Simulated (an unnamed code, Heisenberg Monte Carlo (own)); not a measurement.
**From J_ij to an ordering temperature, by hand: NiPt**

The couplings of NiPt come from one DFT run. What ordering temperature do they give in mean field, and can the program's values be reproduced by hand?

Program: the unnamed code. Level of theory: PBEsol; plane-wave spin-polarised DFT, collinear, PAW, exchange couplings from one run's states; PAW set soft_1. Results are calculated unless marked as measured.

In doubt: couplings from runs with rigid moments are approximate, which bears on exchange couplings and what follows from them.

## (1) The starting structure

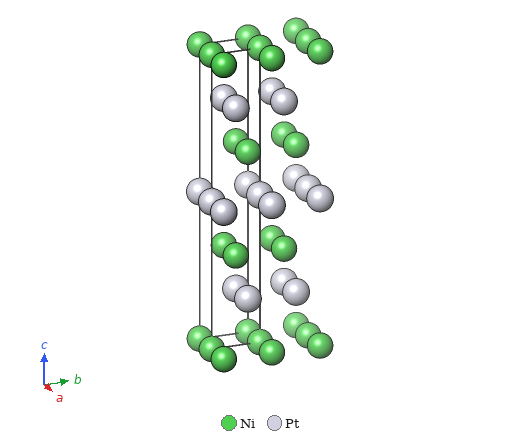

Start, viewed slightly off an axis; nickel green, platinum light grey. 2×2×1 cells are drawn. This picture shows the conventional cell, with its axes. Some periodic images of atoms are drawn too.

As a file:

```cif
data_structure
_symmetry_space_group_name_H-M 'P 1'
_symmetry_Int_Tables_number 1
_cell_length_a 4.5092
_cell_length_b 4.5092
_cell_length_c 4.5092
_cell_angle_alpha 34.938
_cell_angle_beta 34.938
_cell_angle_gamma 34.938
_cell_volume 26.85
loop_
_atom_site_label
_atom_site_type_symbol
_atom_site_fract_x
_atom_site_fract_y
_atom_site_fract_z
_atom_site_occupancy
Ni1 Ni 0.00000 0.00000 0.00000 1
Pt2 Pt 0.50000 0.50000 0.50000 1
```

## (2) The couplings

Input file input.yaml:

```yaml
crystal:
  lattice:
    - [1.3535998424, 0.7815012334, 4.2296453483]
    - [-1.3535998424, 0.7815012334, 4.2296453483]
    - [0.0, -1.5630024668, 4.2296453483]
  atoms:
    - { symbol: Ni, position: [0.0, 0.0, 0.0], spin: 0.8 }
    - { symbol: Pt, position: [0.5, 0.5, 0.5] }
magnetization:
  spin_polarized: true
kpoints:
  mp_grid: { grid: [18, 18, 18] }
  band_path:
    path:
      - [0.0, 0.0, 0.0]
      - [0.5, 0.5, 0.5]
      - [0.8105739669, 0.1894260331, 0.5]
      - [0.5, -0.1894260331, 0.1894260331]
      - [0.5, 0.0, 0.0]
      - [0.0, 0.0, 0.0]
      - [0.3447130166, -0.3447130166, 0.0]
    npoints: 11
hamiltonian:
  xc: pbesol
  pseudopotentials: { kind: paw, paw: { folder: soft_1 }, xc_functional: pbe }
scf:
  occupations: { method: fermi_dirac, width: 0.1 }
  lower_state_search: "off"
output:
  write_bands: true
  eigenstates:
    nscf_kmesh: { grid: [18, 18, 18] }
    top_band: c36
    exchange_couplings: { magnetic: [{ species: Ni }] }
checkpoint:
  read: ground.run
```

Launch:

```sh
dft run input.yaml --threads 4 --pin off --max-ram 8192MiB --backend cpu --events-out ev --progress --plain --runs-dir out
```

Numbers of over 12 decimals in the logs are rounded to 6 here.

The program printed:

```text
[...]
k-point 0 ↑: bands = [... 14 lower, 17.7549, 18.8246, 18.8246, 19.8397, 19.8397, 20.0790, 26.4141, 35.3958, ... 1 higher]
  k-point 1 ↑: bands = [... 14 lower, 17.7763, 18.7941, 18.8363, 19.1017, 19.8089, 20.9369, 26.4382, 35.5680, ... 1 higher]
  k-point 2 ↑: bands = [... 14 lower, 17.8353, 18.4553, 18.7152, 18.8735, 19.7212, 21.9505, 26.5329, 35.8003, ... 1 higher]
  k-point 579 ↓: bands = [... 14 lower, 18.9505, 18.9505, 18.9632, 18.9632, 19.5230, 19.5230, 33.0960, 35.9344, ... 1 higher]
[key lines of the parts left out:]
SCF converged after 2 iterations
Magnetization: 0.9774 μB (18.4887 up, 17.5113 down)
Free energy (F): -18190.481081 eV
Fermi energy:    20.155858 eV
```

The job ended after 22 min (4 threads of Intel Xeon Platinum 8488C (Sapphire Rapids), shared host; peak memory 3.2 GiB).

This run about the ferromagnetic state, at constrained moments, gave the couplings below. The convention is E = −Σ J_ij e_i·e_j over ordered pairs of unit vectors, so every pair counts twice and J > 0 favours parallel moments. The Ni atoms that carry the moments see the same couplings, so one of them stands for all; s is +1 for neighbours whose moment is parallel in this state and −1 for opposed ones.

| distance (Å) | neighbours z | s | J (meV) |
| --- | --- | --- | --- |
| 2.71 | 6 | +1 | 5.91 |
| 4.51 | 6 | +1 | 1.87 |
| 4.69 | 6 | +1 | -0.156 |
| 5.26 | 6 | +1 | 1.33 |
| 5.41 | 6 | +1 | 1.27 |
| 5.92 | 12 | +1 | 0.0585 |
| 7.05 | 12 | +1 | 0.196 |

Shells beyond 7.05 Å are left out: from this cut on the running sum stays, over the next shells, within 2.5 % of the sum out to 11.8 Å, so closeness to the program's value is partly built in; the exercise shows the formula.

## (3) Mean-field temperature

In mean field each spin sees h = 2 J₀ m along its own direction, with J₀ = Σ z s J (the 2 comes from counting each pair twice). For classical unit spins m = coth x − 1/x with x = h/k_BT, which is x/3 for small x, so order sets in at k_BT = 2 J₀/3.

| distance (Å) | z × s × J | term (meV) | running J₀ (meV) | 2 J₀/3k_B (K) |
| --- | --- | --- | --- | --- |
| 2.71 | 6 × (+1) × (5.91) | 35.5 | 35.5 | 274 |
| 4.51 | 6 × (+1) × (1.87) | 11.2 | 46.7 | 361 |
| 4.69 | 6 × (+1) × (-0.156) | -0.936 | 45.7 | 354 |
| 5.26 | 6 × (+1) × (1.33) | 7.98 | 53.7 | 416 |
| 5.41 | 6 × (+1) × (1.27) | 7.62 | 61.3 | 475 |
| 5.92 | 12 × (+1) × (0.0585) | 0.702 | 62.0 | 480 |
| 7.05 | 12 × (+1) × (0.196) | 2.35 | 64.4 | 498 |

With k_B = 0.08617 meV/K: T = 2 × 64.40 / (3 × 0.08617) = 498 K. The program, summing all shells, gives 497 K.

## (4) A magnon energy

A small precession e_i ∝ exp(iq·R_i) about the ferromagnet obeys ħω(q) = (2g/μ)[J(0) − J(q)], without damping, with g = 2, μ = 0.9790 the moment in Bohr magnetons that a rotation carries, and J(q) = Σ J cos(q·R). At the point H2, q = (0.811, 0.189, 0.500) in fractions of the reciprocal vectors:

| distance (Å) | z | Σ cos(q·R) | (z − Σ cos) × J (meV) |
| --- | --- | --- | --- |
| 2.71 | 6 | -2.93 | 52.8 |
| 4.51 | 6 | -0.51 | 12.2 |
| 4.69 | 6 | 5.64 | -0.0564 |
| 5.26 | 6 | 0.90 | 6.79 |
| 5.41 | 6 | -2.80 | 11.2 |
| 5.92 | 12 | 0.74 | 0.659 |
| 7.05 | 12 | -2.34 | 2.81 |

The sum is 86.4 meV, so ħω = 4 × 86.36 / 0.9790 = 353 meV. The program's branch has 352 meV there.

## (5) Energies of other orders

The energy of a collinear order is −Σ z s J a spin, with the signs s of that order. Summed by program over every pair out to 11.8 Å, against the free energies of self-consistent runs at a smearing of 0.1 eV (meV a magnetic atom, above «ferro +»; q in fractions of the reciprocal vectors of the smallest cell):

| typed order | from the couplings | self-consistent | largest moment (μB) |
| --- | --- | --- | --- |
| antiferro q=(1/2,1/2,1/2) +− | 46.7 | 33.1 | 0.49 |

## (6) What came out

```yaml
j0_from_the_table: 64.4 meV
mean_field_temperature_by_hand: 498 K
mean_field_temperature_of_the_program: 497 K
magnon_at_h2_by_hand_and_by_the_program: 353 and 352 meV
```

What this shows: The table gives J₀ = 64.4 meV and a mean-field temperature of 498 K, 0.16 % from the program's value. Summed by distance, the neighbours at 2.71 Å support the order most, with 35.5 meV. The couplings miss the energies of the other orders by up to 41 %; leaving out the last 1 Å of pairs moves the sums by up to 0.246 meV. Fluctuations lower the estimate: 408 K by Tyablikov, 391 K by Monte Carlo (own code), smoothed heat-capacity peak and 438 K by its susceptibility peak, against 497 K in mean field.

**Limits.** In sibling runs with other settings (the kind of rotation and strain; 7 of 7 at rigid moments) the mean-field temperature, where this order stays the lowest by its couplings, runs from 262 to 362 K. This exercise is set only for crystals whose listed pairs give the program's mean-field value within 4 %, so that agreement is no test of the method. Temperatures are for classical spins of fixed length. Moments collapsed or turned in other starts, so a Heisenberg model is a rough guide here. The cell is a computed entry of a database, at its computed volume; whether it is the phase that this substance takes at low temperature was not checked, so the results belong to this structure alone. The program's own search for lower states was off in the run that this rests on.

[Logs and program files are shortened in this print: banners, set-up blocks, solver, clock and traceback lines can be left out without a mark of their own.]

[Logs are printed without paths, hosts, clocks, repeated set-up lines and the standing remarks that a program may print on its own settings, such as how far it seeks lower states.]

[Hosts, paths, dates, database ids (printed as entryN), source tags and the programs' standing remarks are cut or masked in the printed files.]

[Where a cell is said to come from a database of computed structures, the database is the Materials Project.]
